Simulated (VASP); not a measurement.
# Electron bands of WSe₂ by r²SCAN and TB-mBJ

WSe₂ (space group P6₃/mmc, No. 194); a = 3.297 Å and c = 13.159 Å. The same cell and path were run with r²SCAN and TB-mBJ in VASP. Each set has its zero at its own valence-band top.

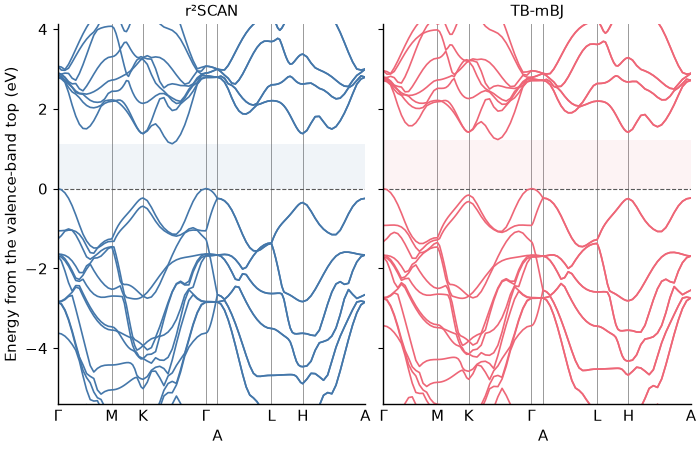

```
functional  gap on the path (eV)  smallest vertical gap (eV)  valence top                               conduction bottom
    r²SCAN                  1.13                        1.61            Γ  between K and Γ (about 47 % of the way from K)
    TB-mBJ                  1.23                        1.57            Γ  between K and Γ (about 47 % of the way from K)
```

TB-mBJ gives the widest gap on this path, 1.23 eV, and r²SCAN the narrowest, 1.13 eV: 0.10 eV apart. Both band edges stay at the same points. The run leaves out spin–orbit coupling, which for W splits and shifts bands noticeably.

Values given without a source come from calculations.

Run times and hardware (VASP, SCF and bands, WSe2, 6 atoms, k-mesh 9×9×2, cutoff 400 eV), all on 4 MPI ranks of Intel Xeon 6975P-C (Granite Rapids), shared host:

| level | wall time |
| --- | --- |
| r2SCAN+rVV10 | 4 min |
| TB-mBJ | 88 s |
